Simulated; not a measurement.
# P4O: what a guessed cell relaxes into, part 3 of 4

The task: take a trial cell of P4O to zero force and stress.

DFT PBE, scalar-relativistic, plane waves, PAW. The steps go on from the part before.

## 5. Relaxation on the finer mesh

The end of the coarse run is made exact in the group found at a tolerance of 0.06 Å and reduced to its primitive cell. The moments had died out, so spin is switched off.

input.yaml reads:

```yaml
crystal:
  lattice:
    - [0.0, 2.3768348636, 9.4714461897]
    - [1.5048467475, 0.0, 9.4714461897]
    - [1.5048467475, 2.3768348636, 0.0]
  atoms:
    - { symbol: P, position: [0.417187064, 0.417187064, 0.582812936] }
    - { symbol: P, position: [0.8220153472, 0.8220153472, 0.1779846528] }
    - { symbol: P, position: [0.1779846528, 0.1779846528, 0.8220153472] }
    - { symbol: P, position: [0.582812936, 0.582812936, 0.417187064] }
    - { symbol: O, position: [0.0, 0.0, 0.0] }
basis:
  ecutwfc: 420
kpoints:
  mp_grid: { grid: [14, 14, 14] }
hamiltonian:
  xc: pbe
scf:
  occupations: { method: gaussian, width: 0.1 }
output:
  forces: true
  stress: true
  eigenvalues: true
  write_density: true
  write_potential: true
  elf: true
  volumetric_format: npy
relax:
  adjacent_minimum: "off"
  f_tol: 0.01
  max_steps: 80
  cell: { stress_tol: 0.05 }
```

Command:

```bash
> dft run input.yaml --threads 1 --pin off --max-ram 2560MiB --backend cpu --events-out ev --progress --plain --runs-dir out
```

Log:

```text
Warning: RAYON_NUM_THREADS=1 ignored (pool sized by the plan → 1); use --threads N
basis.fft_grid_basis auto: the FFT boxes are laid along the combinations [[1, -1, 0], [0, 1, 0], [0, 0, 1]] of the cell's own vectors, 2.813, 9.590 and 2.813 Å long. The dense box has 20×72×20 points. Along the cell's own vectors, as sized, it would have 72×72×20, 3.60 times as many. basis.fft_grid_basis: typed keeps the cell's own vectors: state it where this run's energies or levels are differenced outside the engine with another run's, or held beside a run that keeps those vectors. Those combinations have planes normal to reciprocal vector 3, as the cell's own vectors have. Each planar average written beside output.write_density, output.write_potential has a row for each plane of the box: 20. The volumetric files lie along those combinations, not along the cell's own vectors: a cube or XSF file states them, and fields.json those of NumPy files.
[... 9 set-up lines as earlier in the session ...]
Crystal: 5 atoms, lattice volume = 67.754 Å³
Basis set: ecut = 420 eV, 1313 PW (Γ), FFT grids on a1−a2, a2, a3, exchange–correlation on 40×144×40 points (8 copies of the dense FFT grid, shifted against one another)
Bands: 18, of which v1, the nominal top of the filled ones, is band 13 counted from 1 (12 counted from 0)
[... 1 set-up line as earlier in the session ...]
Space group: Fmmm (ITA 69), of the structure as read, at distance tolerance 4.1e-5 Å
k-points: 428 of 2744
[... 5 set-up lines as earlier in the session ...]
Initial density: superposition of atomic densities (neutral atoms: chi_scale 0, normalization atom), corrected by the library's trained network
[... 2 set-up lines as earlier in the session ...]
SCF iter   1: F=—  HF=-3585.118519 eV  |F-HF|=—  |Δ(HF+E_count)|=         —  Δρ=9.18e-3  dr2=3.96e-1  ethr=1.77e-3  ⟨swp⟩=7.4  Hψ=49085  notcnv=0
preconditioner: auto → none  [metal: Δε(μ)=0.003 eV  Ē_g=9.267 eV  σ=0.100 eV  W_gap=0.02  n_scr=6 (ndim 8)  ℏωp=23.0 eV  f_vac=0.000  D(μ)=2.87/eV (n_scr^D=30)  sad-step TF]
SCF iter   2: F=—  HF=-3585.115111 eV  |F-HF|=—  |Δ(HF+E_count)|=   3.41e-3  Δρ=8.92e-3  dr2=3.56e-1  ethr=1.52e-3  ⟨swp⟩=1.0  Hψ=11133  notcnv=0  defer=4
SCF iter   3: F=—  HF=-3585.092667 eV  |F-HF|=—  |Δ(HF+E_count)|=   2.24e-2  Δρ=2.57e-3  dr2=1.86e-2  ethr=1.37e-3  ⟨swp⟩=1.5  Hψ=7818  notcnv=0  defer=4
SCF iter   4: F=—  HF=-3585.090092 eV  |F-HF|=—  |Δ(HF+E_count)|=   2.58e-3  Δρ=1.41e-3  dr2=4.20e-3  ethr=7.16e-5  ⟨swp⟩=2.0  Hψ=12103  notcnv=0  defer=17
SCF iter   5: F=—  HF=-3585.089397 eV  |F-HF|=—  |Δ(HF+E_count)|=   6.95e-4  Δρ=4.26e-4  dr2=5.16e-5  ethr=1.62e-5  ⟨swp⟩=2.1  Hψ=10844  notcnv=0  defer=35
SCF iter   6: F=—  HF=-3585.089447 eV  |F-HF|=—  |Δ(HF+E_count)|=   5.07e-5  Δρ=6.66e-5  dr2=7.27e-6  ethr=1.98e-7  ⟨swp⟩=2.2  Hψ=12640  notcnv=0  defer=121
SCF iter   7: F=—  HF=-3585.089449 eV  |F-HF|=—  |Δ(HF+E_count)|=   1.28e-6  Δρ=1.21e-5  dr2=3.66e-7  ethr=2.80e-8  ⟨swp⟩=2.0  Hψ=8583  notcnv=0  defer=121
SCF iter   8: F=-3585.089449 eV  HF=-3585.089449 eV  |F-HF|=5.52e-10  |Δ(HF+E_count)|=   4.63e-8  Δρ=2.57e-6  dr2=3.58e-9  ethr=3.85e-10  ⟨swp⟩=11.9  Hψ=57886  notcnv=0
SCF 1 converged in 8 iterations: F = -3585.089449 eV  dr2 = 3.58e-9
relax step   1: F+E_penalty+E_count = -3585.08944870 eV  Δ(F+E_penalty+E_count) = +0.000e0 eV  max|allowed force component| = 1.029e-1 eV/Å  Δτ_max = 0.0000 Å  P = +0.408 GPa  Ω = 67.754 Å³  (8 SCF iters, dr2 threshold 1.00e-7 eV, accepted)
[... from here on, the SCF cycles and remarks between the steps are left out ...]
relax step   2: F+E_penalty+E_count = -3585.11006347 eV  Δ(F+E_penalty+E_count) = -2.061e-2 eV  max|allowed force component| = 2.159e-1 eV/Å  Δτ_max = 0.0281 Å  P = -0.621 GPa  Ω = 69.273 Å³  energy of the carried Pulay correction = -1.796e-3 eV  (6 SCF iters, dr2 threshold 5.00e-7 eV, accepted)
relax step   3: F+E_penalty+E_count = -3585.13474781 eV  Δ(F+E_penalty+E_count) = -2.468e-2 eV  max|allowed force component| = 2.736e-1 eV/Å  Δτ_max = 0.0579 Å  P = -0.487 GPa  Ω = 70.909 Å³  energy of the carried Pulay correction = -3.687e-3 eV  (6 SCF iters, dr2 threshold 5.00e-7 eV, accepted)
relax step   4: F+E_penalty+E_count = -3585.15213120 eV  Δ(F+E_penalty+E_count) = -1.738e-2 eV  max|allowed force component| = 1.663e-1 eV/Å  Δτ_max = 0.1932 Å  P = +2.423 GPa  Ω = 75.245 Å³  energy of the carried Pulay correction = -8.491e-3 eV  (7 SCF iters, dr2 threshold 5.00e-7 eV, accepted)
relax step   5: F+E_penalty+E_count = -3585.17507303 eV  Δ(F+E_penalty+E_count) = -2.294e-2 eV  max|allowed force component| = 2.068e-1 eV/Å  Δτ_max = 0.0309 Å  P = +0.508 GPa  Ω = 75.475 Å³  energy of the carried Pulay correction = -8.738e-3 eV  (6 SCF iters, dr2 threshold 5.00e-7 eV, accepted)
relax step   6: F+E_penalty+E_count = -3585.18108600 eV  Δ(F+E_penalty+E_count) = -6.013e-3 eV  max|allowed force component| = 9.185e-2 eV/Å  Δτ_max = 0.0240 Å  P = -0.084 GPa  Ω = 76.928 Å³  energy of the carried Pulay correction = -1.028e-2 eV  (6 SCF iters, dr2 threshold 5.00e-7 eV, accepted)
relax step   7: F+E_penalty+E_count = -3585.17799553 eV  Δ(F+E_penalty+E_count) = +3.090e-3 eV  max|allowed force component| = 9.724e-2 eV/Å  Δτ_max = 0.0249 Å  P = -1.009 GPa  Ω = 77.258 Å³  energy of the carried Pulay correction = -1.062e-2 eV  (6 SCF iters, dr2 threshold 5.00e-7 eV, rejected (line search))
relax step   8: F+E_penalty+E_count = -3585.18344725 eV  Δ(F+E_penalty+E_count) = -2.361e-3 eV  max|allowed force component| = 1.519e-2 eV/Å  Δτ_max = 0.0079 Å  P = -0.041 GPa  Ω = 76.702 Å³  energy of the carried Pulay correction = -1.004e-2 eV  (8 SCF iters, accepted)
relax step   9: F+E_penalty+E_count = -3585.18437978 eV  Δ(F+E_penalty+E_count) = -9.325e-4 eV  max|allowed force component| = 6.674e-3 eV/Å  Δτ_max = 0.0168 Å  P = +0.036 GPa  Ω = 76.182 Å³  energy of the carried Pulay correction = -9.492e-3 eV  (6 SCF iters, dr2 threshold 6.68e-8 eV, accepted)
relax step  10: F+E_penalty+E_count = -3585.18461088 eV  Δ(F+E_penalty+E_count) = -2.311e-4 eV  max|allowed force component| = 6.500e-3 eV/Å  Δτ_max = 0.0020 Å  P = +0.063 GPa  Ω = 76.033 Å³  energy of the carried Pulay correction = -9.333e-3 eV  (6 SCF iters, dr2 threshold 5.13e-8 eV, accepted)
relax step  11: F+E_penalty+E_count = -3585.18451545 eV  Δ(F+E_penalty+E_count) = +9.543e-5 eV  max|allowed force component| = 1.190e-2 eV/Å  Δτ_max = 0.0011 Å  P = -0.070 GPa  Ω = 76.118 Å³  energy of the carried Pulay correction = -9.424e-3 eV  (6 SCF iters, dr2 threshold 2.20e-8 eV, rejected (line search))
relax step  12: F+E_penalty+E_count = -3585.18456793 eV  Δ(F+E_penalty+E_count) = +4.295e-5 eV  max|allowed force component| = 9.281e-4 eV/Å  Δτ_max = 0.0009 Å  P = +0.010 GPa  Ω = 76.085 Å³  energy of the carried Pulay correction = -9.388e-3 eV  (6 SCF iters, accepted)
relax step  13: F+E_penalty+E_count = -3585.21374485 eV  Δ(F+E_penalty+E_count) = -2.918e-2 eV  max|allowed force component| = 1.343e-3 eV/Å  Δτ_max = 0.0000 Å  P = +0.568 GPa  Ω = 76.085 Å³  stress off target by 1.08e0 GPa  SCF on the basis re-selected at this cell (its energy is not comparable with the rows above)  (8 SCF iters)
relax step  14: F+E_penalty+E_count = -3585.22049088 eV  Δ(F+E_penalty+E_count) = -6.746e-3 eV  max|allowed force component| = 6.439e-2 eV/Å  Δτ_max = 0.0405 Å  P = +0.211 GPa  Ω = 78.137 Å³  energy of the carried Pulay correction = -2.445e-3 eV  (6 SCF iters, dr2 threshold 5.00e-7 eV, accepted)
relax step  15: F+E_penalty+E_count = -3585.22844659 eV  Δ(F+E_penalty+E_count) = -7.956e-3 eV  max|allowed force component| = 3.182e-2 eV/Å  Δτ_max = 0.0441 Å  P = +0.443 GPa  Ω = 80.818 Å³  energy of the carried Pulay correction = -5.754e-3 eV  (6 SCF iters, dr2 threshold 5.00e-7 eV, accepted)
relax step  16: F+E_penalty+E_count = -3585.22253445 eV  Δ(F+E_penalty+E_count) = +5.912e-3 eV  max|allowed force component| = 1.015e-1 eV/Å  Δτ_max = 0.0240 Å  P = -0.404 GPa  Ω = 82.368 Å³  energy of the carried Pulay correction = -7.349e-3 eV  (6 SCF iters, dr2 threshold 5.00e-7 eV, rejected (line search))
relax step  17: F+E_penalty+E_count = -3585.22884965 eV  Δ(F+E_penalty+E_count) = -4.031e-4 eV  max|allowed force component| = 6.253e-3 eV/Å  Δτ_max = 0.0058 Å  P = +0.054 GPa  Ω = 81.368 Å³  energy of the carried Pulay correction = -6.327e-3 eV  (9 SCF iters, accepted)
relax step  18: F+E_penalty+E_count = -3585.22872807 eV  Δ(F+E_penalty+E_count) = +1.216e-4 eV  max|allowed force component| = 2.291e-3 eV/Å  Δτ_max = 0.0016 Å  P = +0.017 GPa  Ω = 81.507 Å³  energy of the carried Pulay correction = -6.488e-3 eV  (6 SCF iters, dr2 threshold 2.49e-8 eV, accepted)
relax step  19: F+E_penalty+E_count = -3585.21486993 eV  Δ(F+E_penalty+E_count) = +1.386e-2 eV  max|allowed force component| = 1.167e-1 eV/Å  Δτ_max = 0.0430 Å  P = -0.422 GPa  Ω = 84.850 Å³  energy of the carried Pulay correction = -1.031e-2 eV  (8 SCF iters, dr2 threshold 7.52e-9 eV, rejected (line search))
relax step  20: F+E_penalty+E_count = -3585.22820859 eV  Δ(F+E_penalty+E_count) = +5.195e-4 eV  max|allowed force component| = 4.479e-2 eV/Å  Δτ_max = 0.0002 Å  P = -0.287 GPa  Ω = 81.783 Å³  energy of the carried Pulay correction = -6.775e-3 eV  (9 SCF iters, rejected (line search))
relax step  21: F+E_penalty+E_count = -3585.22867744 eV  Δ(F+E_penalty+E_count) = +5.063e-5 eV  max|allowed force component| = 2.298e-3 eV/Å  Δτ_max = 0.0005 Å  P = +0.005 GPa  Ω = 81.570 Å³  energy of the carried Pulay correction = -6.563e-3 eV  (7 SCF iters, accepted)
relax step  22: F+E_penalty+E_count = -3585.22562315 eV  Δ(F+E_penalty+E_count) = +3.054e-3 eV  max|allowed force component| = 5.343e-2 eV/Å  Δτ_max = 0.0132 Å  P = -0.112 GPa  Ω = 82.918 Å³  energy of the carried Pulay correction = -8.178e-3 eV  (7 SCF iters, dr2 threshold 7.26e-9 eV, rejected (line search))
relax step  23: F+E_penalty+E_count = -3585.22858811 eV  Δ(F+E_penalty+E_count) = +8.934e-5 eV  max|allowed force component| = 6.412e-3 eV/Å  Δτ_max = 0.0012 Å  P = -0.007 GPa  Ω = 81.681 Å³  energy of the carried Pulay correction = -6.697e-3 eV  (8 SCF iters, accepted)
relax step  24: F+E_penalty+E_count = -3585.22849811 eV  Δ(F+E_penalty+E_count) = +8.999e-5 eV  max|allowed force component| = 9.099e-3 eV/Å  Δτ_max = 0.0014 Å  P = -0.013 GPa  Ω = 81.806 Å³  energy of the carried Pulay correction = -6.849e-3 eV  (6 SCF iters, dr2 threshold 8.21e-9 eV, accepted)
relax step  25: F+E_penalty+E_count = -3585.22840465 eV  Δ(F+E_penalty+E_count) = +9.346e-5 eV  max|allowed force component| = 1.011e-2 eV/Å  Δτ_max = 0.0016 Å  P = -0.016 GPa  Ω = 81.941 Å³  energy of the carried Pulay correction = -7.013e-3 eV  (6 SCF iters, dr2 threshold 1.81e-8 eV, accepted)
relax step  26: F+E_penalty+E_count = -3585.22236073 eV  Δ(F+E_penalty+E_count) = +6.044e-3 eV  max|allowed force component| = 8.142e-2 eV/Å  Δτ_max = 0.0176 Å  P = +0.023 GPa  Ω = 83.412 Å³  energy of the carried Pulay correction = -8.791e-3 eV  (7 SCF iters, dr2 threshold 2.60e-8 eV, rejected (line search))
relax step  27: F+E_penalty+E_count = -3585.22827601 eV  Δ(F+E_penalty+E_count) = +1.286e-4 eV  max|allowed force component| = 3.237e-3 eV/Å  Δτ_max = 0.0011 Å  P = -0.022 GPa  Ω = 82.103 Å³  energy of the carried Pulay correction = -7.222e-3 eV  (9 SCF iters, accepted)
relax step  28: F+E_penalty+E_count = -3585.22826387 eV  Δ(F+E_penalty+E_count) = +1.214e-5 eV  max|allowed force component| = 1.182e-2 eV/Å  Δτ_max = 0.0009 Å  P = +0.070 GPa  Ω = 82.098 Å³  energy of the carried Pulay correction = -7.230e-3 eV  (6 SCF iters, rejected (line search))
relax step  29: F+E_penalty+E_count = -3585.22827854 eV  Δ(F+E_penalty+E_count) = -2.530e-6 eV  max|allowed force component| = 1.760e-3 eV/Å  Δτ_max = 0.0001 Å  P = +0.004 GPa  Ω = 82.105 Å³  energy of the carried Pulay correction = -7.229e-3 eV  (6 SCF iters, accepted)
relax step  30: F+E_penalty+E_count = -3585.24302959 eV  Δ(F+E_penalty+E_count) = -1.475e-2 eV  max|allowed force component| = 2.145e-3 eV/Å  Δτ_max = 0.0000 Å  P = +0.284 GPa  Ω = 82.105 Å³  stress off target by 5.40e-1 GPa  SCF on the basis re-selected at this cell (its energy is not comparable with the rows above)  (7 SCF iters)
relax step  31: F+E_penalty+E_count = -3585.24361431 eV  Δ(F+E_penalty+E_count) = -5.847e-4 eV  max|allowed force component| = 2.189e-3 eV/Å  Δτ_max = 0.0087 Å  P = +0.194 GPa  Ω = 82.667 Å³  energy of the carried Pulay correction = -6.454e-4 eV  (6 SCF iters, dr2 threshold 5.00e-7 eV, accepted)
relax step  32: F+E_penalty+E_count = -3585.24312965 eV  Δ(F+E_penalty+E_count) = +4.847e-4 eV  max|allowed force component| = 1.587e-2 eV/Å  Δτ_max = 0.0190 Å  P = +0.031 GPa  Ω = 83.682 Å³  energy of the carried Pulay correction = -1.868e-3 eV  (6 SCF iters, dr2 threshold 2.58e-7 eV, accepted)
relax step  33: F+E_penalty+E_count = -3585.24289068 eV  Δ(F+E_penalty+E_count) = +2.390e-4 eV  max|allowed force component| = 3.042e-2 eV/Å  Δτ_max = 0.0119 Å  P = -0.093 GPa  Ω = 83.997 Å³  energy of the carried Pulay correction = -2.208e-3 eV  (6 SCF iters, dr2 threshold 2.52e-8 eV, accepted)
relax step  34: F+E_penalty+E_count = -3585.24288473 eV  Δ(F+E_penalty+E_count) = +5.944e-6 eV  max|allowed force component| = 4.864e-3 eV/Å  Δτ_max = 0.0043 Å  P = -0.002 GPa  Ω = 84.063 Å³  energy of the carried Pulay correction = -2.287e-3 eV  (6 SCF iters, dr2 threshold 5.78e-8 eV, accepted)
relax step  35: F+E_penalty+E_count = -3585.24529727 eV  Δ(F+E_penalty+E_count) = -2.413e-3 eV  max|allowed force component| = 4.990e-3 eV/Å  Δτ_max = 0.0000 Å  P = +0.008 GPa  Ω = 84.063 Å³  stress off target by 3.82e-2 GPa  SCF on the basis re-selected at this cell (its energy is not comparable with the rows above)  (6 SCF iters)
basis re-selected at this cell: Δ(F+E_penalty+E_count) = -2.413e-3 eV, ΔP = +0.010 GPa vs the last step (what re-selecting the basis moved, of the pressure what is left beyond the Pulay correction that the steps carried, after the strain that the cell walked since its last selection, with what the two solves' SCF thresholds leave and, on support functions, any second-order correction that the steps lacked; it is no measure of the basis error at this ecutwfc). This SCF's stress stands 3.82e-2 GPa from its target on what of the cell is left free (relax.cell.stress_tol is 5.00e-2 GPa) and its largest allowed force component is 4.99e-3 eV/Å (relax.f_tol is 1.00e-2 eV/Å): within both
SCF converged after 6 iterations
Free energy (F): -3585.245297 eV
Harris-Foulkes:  -3585.245297 eV  (|F-HF|=8.19e-12)
Internal energy: -3585.235255 eV  (E = F + TS)
E sigma→0 (E₀):  -3585.240276 eV
Entropy (-TS):   -0.010043 eV (-2.009 meV/atom)
Fermi energy:    6.923999 eV
--- Per-component energies (eV) ---
  E_band       = 6.618357
  E_kinetic    = 449.545984
  E_local      = -1091.614052  (includes V_loc(G=0)·N_el)
  E_nonlocal   = 182.618688
  E_hartree    = 431.549479
  E_xc         = -316.373706
  E_vxc        = -333.014109  (∫ρ·V_xc dr)
  E_paw        = -2433.696076  (= ΣΔE_a)
  E_vpaw       = -64.019285  (= ΣTr[D̂ρ^β])
  E_aug_tail   = 0.002283  (compensation charges beyond the density's cutoff)
  E_ewald      = -807.267856
  E_smearing   = -0.010043  (= −TS)
  E_closure    = 0.000000  (closes the sum)
  Σ components = -3585.245297   (vs F -3585.245297, Δ=0.00e0)
--- Forces (eV/Å), atoms counted from 1 ---
  atom   1  P      0.00000000    -0.00000000    -0.00498998
  atom   2  P      0.00000000    -0.00000000     0.00219716
  atom   3  P     -0.00000000     0.00000000    -0.00219716
  atom   4  P     -0.00000000     0.00000000     0.00498998
  atom   5  O      0.00000000    -0.00000000     0.00000000
  max |Σ_I F_I| component: 8.67e-19 eV/Å
--- Stress (GPa, compression-positive) ---
       -0.032878      -0.000000       0.000000
       -0.000000       0.019438      -0.000000
        0.000000      -0.000000       0.038246
  P = ⅓ Tr σ = 0.0083 GPa (0.083 kbar)
--- Band table (eV; the first three rows and the last of 428) ---
  k-point 0: bands = ["-12.3945", "-7.9994", "-7.4166", "-1.9112", "-0.8444", "2.7696", "3.5966", "4.4121", "4.5965", "6.0682", "6.6663", "8.1649", "8.2138", "8.2613", "10.7958", "10.9890", "11.3592", "11.7700"]
  k-point 1: bands = ["-12.3524", "-7.9085", "-7.3378", "-1.8378", "-0.8552", "2.4419", "3.5448", "4.4814", "4.9049", "5.5425", "6.1142", "7.9248", "8.0952", "8.3559", "10.3434", "10.5558", "11.5669", "12.1553"]
  k-point 2: bands = ["-12.2312", "-7.6364", "-7.1032", "-1.6229", "-0.9495", "1.9755", "3.1595", "4.3823", "4.7525", "4.8532", "5.7594", "7.5101", "7.7008", "8.0483", "9.4653", "9.7076", "11.8386", "12.3658"]
  k-point 427: bands = ["-12.3943", "-8.0360", "-7.3630", "-2.2082", "-0.3358", "2.7598", "2.7694", "4.5963", "5.3370", "6.0831", "6.6460", "7.5234", "8.1447", "8.2818", "10.8265", "10.9570", "11.6504", "12.0891"]
--- Relaxed structure (32 steps of the walk, 24 accepted, 3 SCFs on fresh bases) ---
  F+E_penalty+E_count = -3585.24529727 eV   max|allowed force component| = 4.990e-3 eV/Å   (the final SCF, on the basis selected at the relaxed cell)
  cell:  # Å, volume = 84.0629 Å³
    - [0.0, 2.7953471853942604, 9.70136197596141]
    - [1.54990736943943, 0.0, 9.70136197596141]
    - [1.54990736943943, 2.7953471853942604, 0.0]
  atoms:
    - { symbol: P, position: [0.421652390277157, 0.4216523902771568, 0.578347609722843] }
    - { symbol: P, position: [0.8425170348710838, 0.8425170348710835, 0.15748296512891635] }
    - { symbol: P, position: [0.15748296512891666, 0.15748296512891655, 0.8425170348710834] }
    - { symbol: P, position: [0.578347609722843, 0.5783476097228428, 0.42165239027715695] }
    - { symbol: O, position: [-2.8215215449288883e-19, -2.8215215449288883e-19, 2.8215215449288883e-19] }
```

It took 17 min on 1 thread of AMD EPYC 7B13 (Zen 3), shared host; peak memory 0.85 GiB.

Relaxation path:

```csv
step,E - E(step 1) (eV/cell),largest force component (eV/Å),pressure (GPa),volume (Å³)
1,0.0000,0.1029,0.41,67.75
2,-0.0206,0.2159,-0.62,69.27
3,-0.0453,0.2736,-0.49,70.91
4,-0.0627,0.1663,2.42,75.25
5,-0.0856,0.2068,0.51,75.48
6,-0.0916,0.0919,-0.08,76.93
7,-0.0885,0.0972,-1.01,77.26
8,-0.0940,0.0152,-0.04,76.70
9,-0.0949,0.0067,0.04,76.18
10,-0.0952,0.0065,0.06,76.03
11,-0.0951,0.0119,-0.07,76.12
12,-0.0951,0.0009,0.01,76.08
13,-0.1243,0.0013,0.57,76.08
14,-0.1310,0.0644,0.21,78.14
15,-0.1390,0.0318,0.44,80.82
16,-0.1331,0.1015,-0.40,82.37
17,-0.1394,0.0063,0.05,81.37
18,-0.1393,0.0023,0.02,81.51
19,-0.1254,0.1167,-0.42,84.85
20,-0.1388,0.0448,-0.29,81.78
21,-0.1392,0.0023,0.00,81.57
22,-0.1362,0.0534,-0.11,82.92
23,-0.1391,0.0064,-0.01,81.68
24,-0.1390,0.0091,-0.01,81.81
25,-0.1390,0.0101,-0.02,81.94
26,-0.1329,0.0814,0.02,83.41
27,-0.1388,0.0032,-0.02,82.10
28,-0.1388,0.0118,0.07,82.10
29,-0.1388,0.0018,0.00,82.10
30,-0.1536,0.0021,0.28,82.10
31,-0.1542,0.0022,0.19,82.67
32,-0.1537,0.0159,0.03,83.68
33,-0.1534,0.0304,-0.09,84.00
34,-0.1534,0.0049,0.00,84.06
35,-0.1558,0.0050,0.01,84.06
```

Step 1 is the start. Steps 13, 30, 35 each repeat the geometry before them on a plane-wave basis chosen anew, so the energy can jump there without any move. Steps 7, 11, 16, 19, 20, 22, 26, 28 were tried and not accepted.

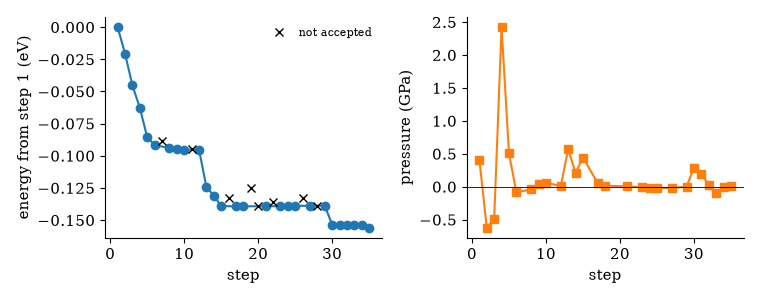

Energy and pressure along the relaxation.

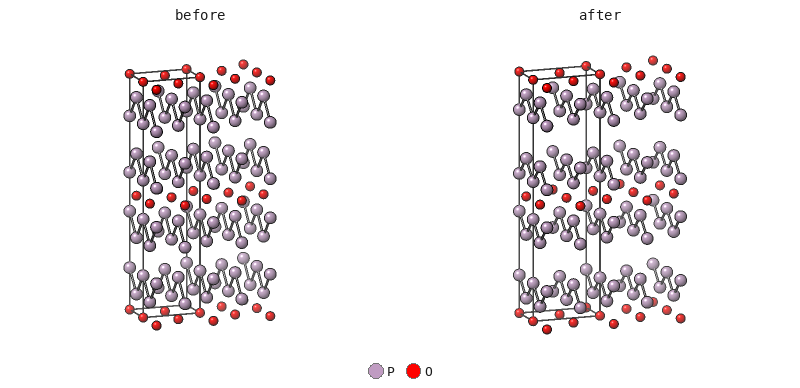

The structure before (left) and after (right) the relaxation, drawn at the same scale.

Lengths and angles in the start's conventional setting:

|  | before | after | change |
| --- | --- | --- | --- |
| a (Å) | 3.010 | 3.100 | +3.0 % |
| b (Å) | 4.754 | 5.591 | +17.6 % |
| c (Å) | 18.943 | 19.403 | +2.4 % |
| volume (Å³/atom) | 13.55 | 16.81 | +24.1 % |
| shortest distance (Å) | 2.174 | 2.171 | -0.1 % |
| space group (0.01 Å) | Fmmm | Fmmm | same |

The end holds layers, chains or molecules that no bond joins, and this functional has no dispersion term, so the space between them comes out too large.

The run keeps the 8 symmetry operations of the start, so it could not have lowered the symmetry.

Axes a, b and c in the maps are those of this run's conventional cell (a, b, c = 3.100, 5.591, 19.403 Å).

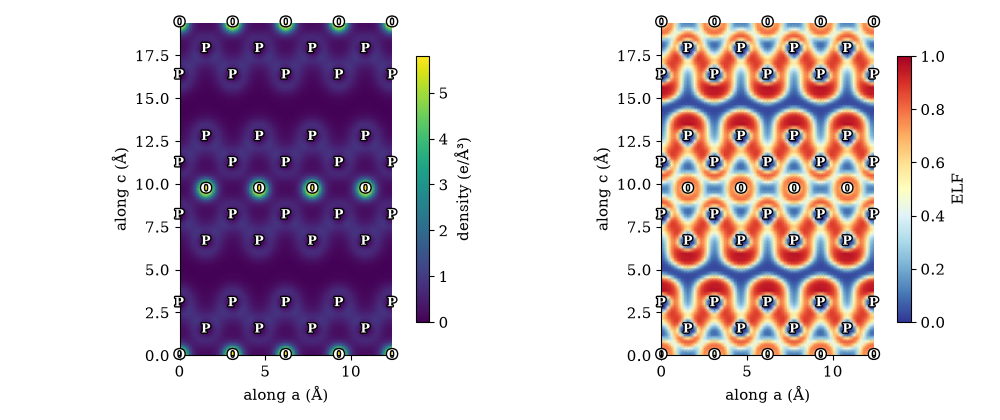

Density (left) and ELF (right) in a lattice plane of the grid's cell (edges 3.10 and 19.40 Å, at 0.000 of the third edge), which holds P and O. Only atoms in the plane are labelled; the density scale stops at 5.80 e/Å³. Both are smooth fields of the valence electrons: close to the nuclei they are not physical.

The highest ELF values outside the cores: 0.96 beside P, off the lines to its neighbours, 0.7 Å from P; 0.88 on the P–P line, 1.0 Å from P; 0.87 beside O, off the lines to its neighbours, 0.6 Å from O.

[end of part 3 of 4]
